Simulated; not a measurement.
# MnGe (P2_13): heat capacity C_V against temperature, fitted and tested on a withheld row

System: MnGe (P2_13), 4 Mn and 4 Ge in the cell. Cell as run: a = 4.677, b = 4.677, c = 4.677 Å, angles 90.0, 90.0, 90.0°, 8 atoms. From the study “MnGe (P2_13): from the cell to its phonons”.

Method: DFT PBEsol, scalar-relativistic, plane waves, PAW. Settings shared by all rows: cutoff 420 eV, 8×8×8 k-mesh, 2×2×2 q-mesh, Gaussian occupations, smearing width 0.15 eV, collinear spin, starting moments 2.06 2.06 2.06 2.06 0 0 0 0 μB. The run is spin-polarised, with a total moment of 7.24 μB a cell (absolute 8.44). The program's warnings: phonon interpolation lacks quadrupole term. The ferromagnetic order comes from parallel starting moments and need not be the ground state. These are harmonic frequencies at zero temperature: anharmonic shifts, linewidths and thermal expansion are left out.

Harmonic thermodynamic functions per atom, from the density of states. Interpolated from a 2×2×2 q mesh.

The table, with one value held back:

```csv
temperature (K),heat capacity C_V (J/mol-atom/K)
0,0.00
50,4.35
100,13.33
200,20.82
300,22.96
400,23.80
500,?
600,24.42
700,24.56
800,24.65
900,24.71
1000,24.75
```

Q: What heat capacity C_V should the row at temperature = 500 K hold? Fit a suitable law to the other rows.

**Law.** At high temperature the harmonic heat capacity approaches 3R as C_V = 3R (1 − Θ²/20T² + b/T⁴), a parabola in 1/T², with Θ the second-moment Debye temperature. Only rows above 0.85 × 3R are used. In symbols, C_V = c0 + c1 w + c2 w², w = 10⁴/T², with heat capacity C_V in J/mol-atom/K.

**Fit.** Least squares on 7 rows gives c0 = 24.9393, c1 = -18.8083 and c2 = 8.9723.

```csv
temperature (K),w,computed,fit,computed − fit
300,0.11111,22.96,22.960,0.000
400,0.0625,23.80,23.799,0.001
600,0.027778,24.42,24.424,-0.004
700,0.020408,24.56,24.559,0.001
800,0.015625,24.65,24.648,0.002
900,0.012346,24.71,24.708,0.002
1000,0.01,24.75,24.752,-0.002
```

The intercept, 24.94, stands against 3R = 24.94 J/(mol K). From the linear term, Θ = √(−20 × 10⁴ c1 / c0) = 388 K.

**Prediction.** At temperature = 500 K, w = 0.04, so the law predicts 24.201 J/mol-atom/K. The computed value is 24.20 J/mol-atom/K, within one unit of its last digit of the prediction. The row lies between fitted rows, so this is an interpolation. The miss is of the size of the rounding of the printed values.

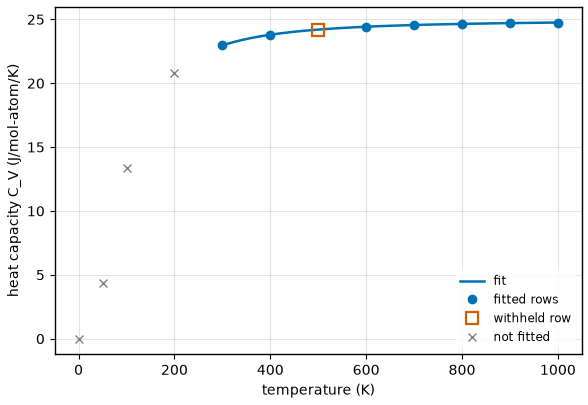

The rows, the fitted law and the withheld row.

Measured cost: 19 s on 1 × NVIDIA GB200 with 16 threads of Arm Neoverse V2, shared host (DFPT phonons, PBEsol, spin-polarised, MnGe, 8 atoms, k-mesh 8×8×8, cutoff 420 eV, q-mesh 2×2×2).

[Logs are printed without paths, hosts, clocks, repeated set-up lines and the standing remarks that a program may print on its own settings, such as how far it seeks lower states.]

[Hosts, paths, dates, database ids (printed as entryN), source tags and the programs' standing remarks are cut or masked in the printed files.]
